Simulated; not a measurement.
# CoSi₂: 5 runs along one coordinate

System: CoSi₂ (Fm-3m, 3 atoms in the cell).
Method: Kohn-Sham DFT of a periodic cell, LDA, built-in PAW, spin-polarised.

The 5 runs differ only in the geometry, by an even scaling of the cell at fixed fractional positions. The structure derives from an entry of the Crystallography Open Database.

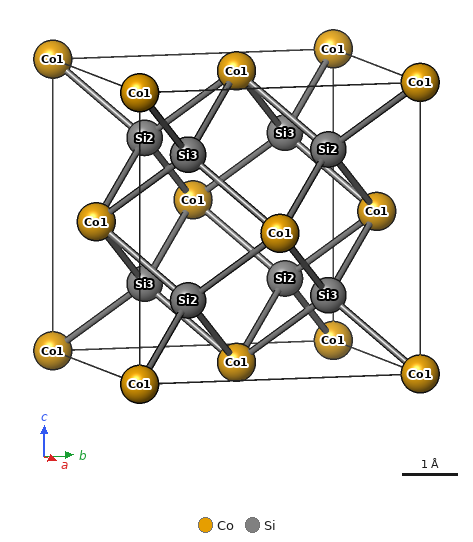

Figure 1. The structure of run 3 (ball-and-stick view of the cell 4 times as large as that of the calculation, set on its symmetry axes, seen slightly off an axis; atoms are numbered from 1 in the order of the input).

### Input of run 3
```yaml
crystal:
  lattice:
    - [0.0, 2.6957356162, 2.6957356162]
    - [2.6957356162, 0.0, 2.6957356162]
    - [2.6957356162, 2.6957356162, 0.0]
  atoms:
    - { symbol: Co, position: [0.0, 0.0, 0.0], spin: 2.0 }
    - { symbol: Si, position: [0.75, 0.75, 0.75] }
    - { symbol: Si, position: [0.25, 0.25, 0.25] }
hamiltonian:
  xc: lda
  pseudopotentials: { kind: paw }
magnetization:
  spin_polarized: true
kpoints:
  mp_grid: { grid: [9, 9, 9] }
scf:
  occupations: { method: fermi_dirac, width: 0.05 }
output:
  forces: true
  stress: true
  eigenvalues: true
```

Command:
```bash
dft run input.yaml --threads 2 --pin off --max-ram 5632MiB --backend cpu --events-out ev --progress --plain --runs-dir out
```

Lattice vectors (Å) and fractional positions of run 3:
```
   0.000000    2.695736    2.695736
   2.695736    0.000000    2.695736
   2.695736    2.695736    0.000000
Co  0.000000  0.000000  0.000000
Si  0.750000  0.750000  0.750000
Si  0.250000  0.250000  0.250000
```

Run 4 differs from it as follows:
```diff
-    - [0.0, 2.6957356162, 2.6957356162]
-    - [2.6957356162, 0.0, 2.6957356162]
-    - [2.6957356162, 2.6957356162, 0.0]
+    - [0.0, 2.7132408834, 2.7132408834]
+    - [2.7132408834, 0.0, 2.7132408834]
+    - [2.7132408834, 2.7132408834, 0.0]
```

### Results, with one run withheld

```csv
run,volume per atom (Å³),"free energy per atom, from the lowest run given (meV)",pressure (GPa)
1,12.292,0.00,−1.04
2,12.804,15.58,−8.42
3,13.060,31.55,−11.51
4,13.316,?,?
5,13.572,76.95,−16.68
```

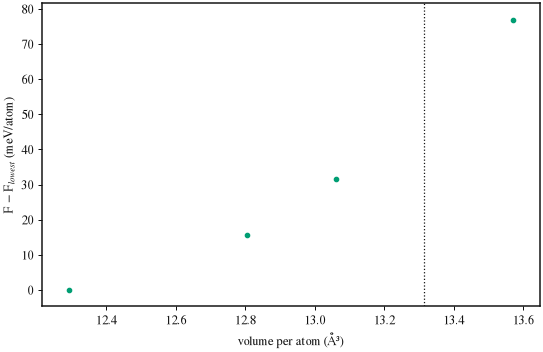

Figure 2. Free energy per atom of the runs given; the dotted line marks run 4.

What should run 4 give?

A quadratic polynomial in V^(−2/3) (the Birch–Murnaghan form), fitted to the 4 runs given, misses them by at most 0.03 meV per atom. With x = V^(−2/3) − 0.18163 Å⁻², it reads F = 22.125 − 6531.3 x + 4.7637e+05 x² (meV per atom). At run 4 it gives 52.12 meV per atom, and the run itself gives 52.18. The slope of the fit gives a pressure −dF/dV of −14.26 GPa there, and the run prints −14.26 GPa. The fit has no minimum inside this range.

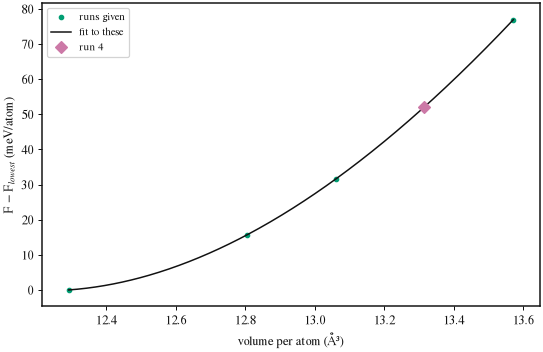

Figure 3. The fit and the withheld run.

### Output, shortened to warnings, some set-up lines, iterations and results (run 4)
```
WARN: the starting moments were not kept: the SCF closed with an absolute magnetisation of 6.1e-7 μB, where they sum to 2 μB in size (1 site). That is at most 0.1 of that sum. Measured as dr2_m measures the in/out step, that magnetisation stands 4.5e-13 eV from none, at or under the dr2_threshold of 1.0e-7 eV: it is no larger than a step whose dr2_m would equal this threshold. The system may hold …
Basis set: ecut = 420 eV, 749 PW (Γ)
Symmetry: 48 space group operations
k-points: 35 of 729
Initial density: superposition of atomic densities (chi_scale 0.1, normalization cell)
[...]
SCF iter   1: F=—  HF=-6280.948734 eV  |F-HF|=—  |Δ(HF+E_count)|=         —  Δρ=1.55e-1 (↑1.55e-1 ↓9.69e-2)  dr2=1.49e0  dr2_m=5.55e0  M=0.250 μB ∫|m|=0.316 μB  β_m=0.30  …
SCF iter   2: F=—  HF=-6280.324287 eV  |F-HF|=—  |Δ(HF+E_count)|=   6.24e-1  Δρ=1.06e-1 (↑8.39e-2 ↓1.06e-1)  dr2=1.11e0  dr2_m=3.19e0  M=0.156 μB ∫|m|=0.219 μB  β_m=0.62  …
SCF iter   3: F=—  HF=-6282.002435 eV  |F-HF|=—  |Δ(HF+E_count)|=    1.68e0  Δρ=5.43e-2 (↑5.43e-2 ↓2.48e-2)  dr2=4.56e-1  dr2_m=4.63e-1  M=0.053 μB ∫|m|=0.096 μB  β_m=0.74  …
SCF iter   4: F=—  HF=-6281.816915 eV  |F-HF|=—  |Δ(HF+E_count)|=   1.86e-1  Δρ=1.45e-2 (↑1.45e-2 ↓1.35e-2)  dr2=3.53e-1  dr2_m=2.60e-4  M=-0.003 μB ∫|m|=0.010 μB  β_m=0.74  …
SCF iter   5: F=—  HF=-6281.752864 eV  |F-HF|=—  |Δ(HF+E_count)|=   6.41e-2  Δρ=9.72e-3 (↑9.72e-3 ↓8.50e-3)  dr2=7.28e-2  dr2_m=1.44e-4  M=0.001 μB ∫|m|=0.004 μB  β_m=0.87  …
SCF iter   6: F=—  HF=-6281.763078 eV  |F-HF|=—  |Δ(HF+E_count)|=   1.02e-2  Δρ=3.24e-3 (↑2.46e-3 ↓3.24e-3)  dr2=7.26e-3  dr2_m=1.31e-4  M=-0.003 μB ∫|m|=0.003 μB  β_m=0.94  …
SCF iter   7: F=—  HF=-6281.764854 eV  |F-HF|=—  |Δ(HF+E_count)|=   1.78e-3  Δρ=4.47e-4 (↑3.14e-4 ↓4.47e-4)  dr2=2.42e-4  dr2_m=9.19e-6  M=-0.001 μB ∫|m|=0.001 μB  β_m=0.97  …
SCF iter   8: F=—  HF=-6281.764904 eV  |F-HF|=—  |Δ(HF+E_count)|=   4.96e-5  Δρ=1.23e-4 (↑1.07e-4 ↓1.23e-4)  dr2=3.06e-5  dr2_m=6.35e-8  M=-0.000 μB ∫|m|=0.000 μB  β_m=0.98  …
SCF iter   9: F=—  HF=-6281.764901 eV  |F-HF|=—  |Δ(HF+E_count)|=   2.70e-6  Δρ=3.10e-5 (↑3.10e-5 ↓2.52e-5)  dr2=1.54e-6  dr2_m=5.83e-9  M=0.000 μB ∫|m|=0.000 μB  β_m=0.99  …
SCF iter  10: F=—  HF=-6281.764901 eV  |F-HF|=—  |Δ(HF+E_count)|=   1.34e-7  Δρ=8.85e-6 (↑8.85e-6 ↓7.53e-6)  dr2=7.50e-8  dr2_m=1.73e-10  M=0.000 μB ∫|m|=0.000 μB  β_m=1.00  …
SCF iter  11: F=-6281.764901 eV  HF=-6281.764901 eV  |F-HF|=3.13e-8  |Δ(HF+E_count)|=   3.03e-9  Δρ=5.34e-6 (↑5.34e-6 ↓5.23e-6)  dr2=3.64e-8  dr2_m=1.47e-12  M=0.000 μB …
SCF 1 converged in 11 iterations: F = -6281.764901 eV  dr2 = 3.64e-8
WARN: the starting moments were not kept: the SCF closed with an absolute magnetisation of 6.1e-7 μB, where they sum to 2 μB in size (1 site). That is at most 0.1 of that sum. Measured as dr2_m measures the in/out step, that magnetisation stands 4.5e-13 eV from none, at or under the dr2_threshold …
SCF converged after 11 iterations
Magnetization: 0.0000 μB (12.5000 up, 12.5000 down)
Absolute magnetization: 0.0000 μB (∫|ρ↑−ρ↓|, with the PAW one-centre terms)
Spin contamination: 0.0000 ħ² per cell (⟨S²⟩ above its minimum at these occupations)
Per-site moments (μB) at R_I (Å): [(4.409502360630235e-7, 0.9692659067895095), (-3.484261106925219e-9, 0.9692659067895095), (-3.484260992892672e-9, 0.9692659067895095)]
Free energy (F): -6281.764901 eV
Harris-Foulkes:  -6281.764901 eV  (|F-HF|=3.13e-8)
Internal energy: -6281.754904 eV  (E = F + TS)
E sigma→0 (E₀):  -6281.759903 eV
Entropy (-TS):   -0.009997 eV (-3.332 meV/atom)
Fermi energy:    11.966385 eV
--- Per-component energies (eV) ---
  E_band       = -299.888749
  E_kinetic    = 544.856185
  E_local      = -4150.359554  (includes V_loc(G=0)·N_el)
  E_nonlocal   = 508.996093
  E_hartree    = 1798.979960
  E_xc         = -270.915333
  E_vxc        = -303.889837  (∫ρ·V_xc dr)
  E_paw        = -2425.526420  (= ΣΔE_a)
[...]
```

Warnings of the run: some starting moments were not kept.

Cost: 5 timed runs behind this (LDA single point; inputs of 3 atoms) needed 1.2 to 1.4 s of wall time each (median 1.3 s), on 2 threads of Intel Xeon 6975P-C (Granite Rapids). The hosts were shared, so the times are rough. The program was a development build.
